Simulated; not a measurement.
# A sum rule for PbS

Galena (PbS), space group Fm3̄m (No. 225), a = 5.931 Å. The run used PBE, for independent particles, on a mesh of 8 × 8 × 8 k-points, with Gaussian lines of 0.25 eV full width.

By the Kramers–Kronig relation, ε₂ at all energies fixes ε₁ at zero, which with the ions held still is ε∞.

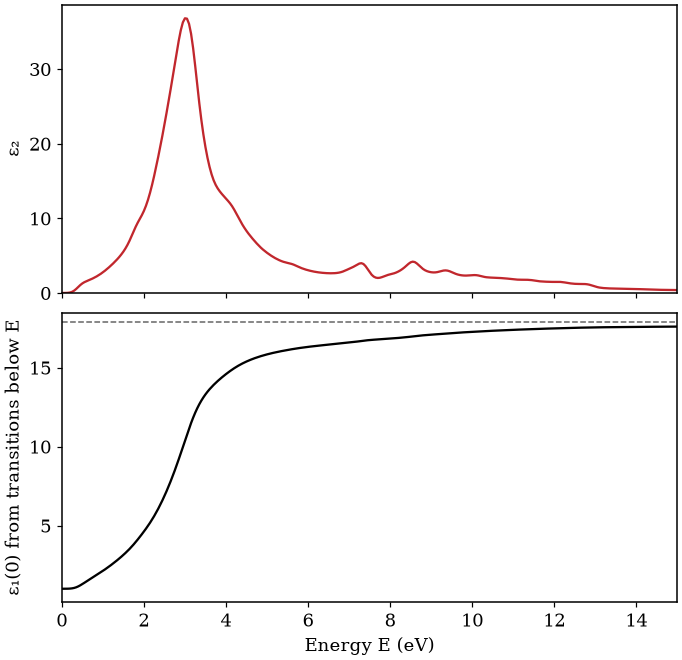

The lower curve adds up the transitions by ε₁(0) = 1 + (2/π) ∫ ε₂(E)/E dE, from zero to the energy on the axis. The dashed line marks where the run's own curve of ε₁ starts, 17.91. Half of what exceeds 1 is reached at 2.9 eV; transitions above 8 eV add 1.07. The integral ends at 17.59, so a small part comes from transitions beyond the plot. Weighted with E instead of 1/E, the same integral counts electrons: up to 15 eV it comes to 9.0 electrons for each PbS.

Without local fields ε∞ as a rule comes out larger than with them. Two errors of the gap work against each other: PBE as a rule makes it too small, and leaving out spin–orbit coupling, which is sizeable for Pb, as a rule makes it too large.

Values given without a source come from calculations.

Run time: 4 s on 4 threads of Arm Neoverse V2, shared host (SCF and optical response, PBE, PbS, 2 atoms, k-mesh 7×7×7, cutoff 420 eV, dense mesh 8×8×8).
